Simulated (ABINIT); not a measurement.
# Electron bands of CdSe

CdSe in the cubic space group F4̄3m, with a = 6.141 Å. The bands below were calculated in ABINIT with the PBE functional (a plane-wave cutoff of 1306 eV). Dots are the computed points. Zero is the top of the valence band.

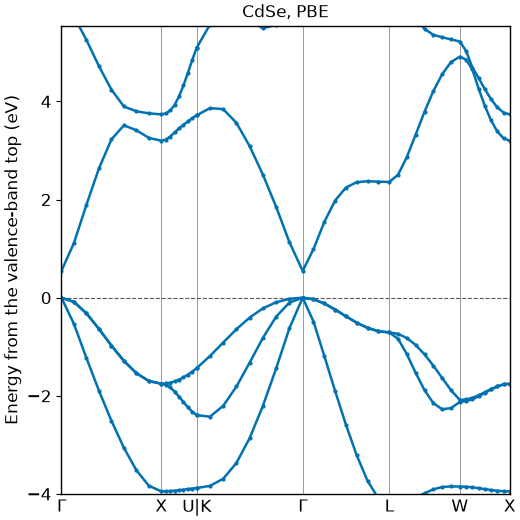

Both band edges lie at Γ on this path. The smallest gap on the path, 0.55 eV, is a vertical one to within 0.01 eV. PBE as a rule gives too small a gap, so the measured one is probably larger. Spin–orbit coupling isn't included.

Measured cost of this study's runs, whether or not they are used above (ABINIT, PBE, CdSe, 2 atoms, cutoff 48 Ha), all on 4 MPI ranks of Intel Xeon 6975P-C (Granite Rapids), shared host:

| run | k-mesh | wall time |
| --- | --- | --- |
| SCF | 6×6×6 | 49 s |
| bands | – | 52 s |

Each time is that of one step. Some steps read the files of earlier runs, which need not all be listed here.
